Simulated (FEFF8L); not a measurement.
# GaAs: extended fine structure at the Ga K edge

GaAs (space group F4̄3m, No. 216), with a = 5.654 Å. The EXAFS of the Ga atoms was computed with FEFF from the structure: scattering paths within 5.5 Å, amplitude factor 1. Left: the oscillations, weighted by k². Right: the size of their Fourier transform over k from 3 to 14.5 1/Å. Ticks at the foot mark the neighbours' distances.

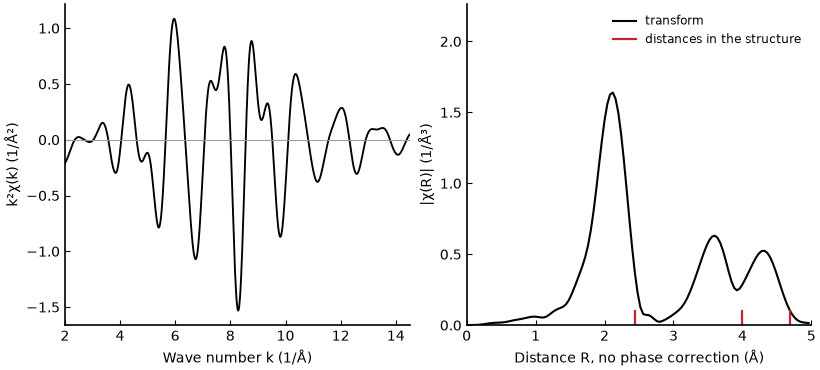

The transform's highest peak stands at 2.11 Å, 0.34 Å short of the nearest shell (four As at 2.45 Å): without a phase correction peaks appear at too small a distance. Farther out follow 12 Ga at 4.00 Å and 12 As at 4.69 Å. The damping is that of 300 K in a Debye model with an assumed Debye temperature of 290 K. One Debye temperature serves for all pairs, so stiff bonds are damped too much and soft ones too little.

Cost of the run (FEFF8L, EXAFS paths, GaAs, core hole full): 0.71 s of wall time on 1 thread of Intel Xeon Platinum 8488C (Sapphire Rapids), shared host.
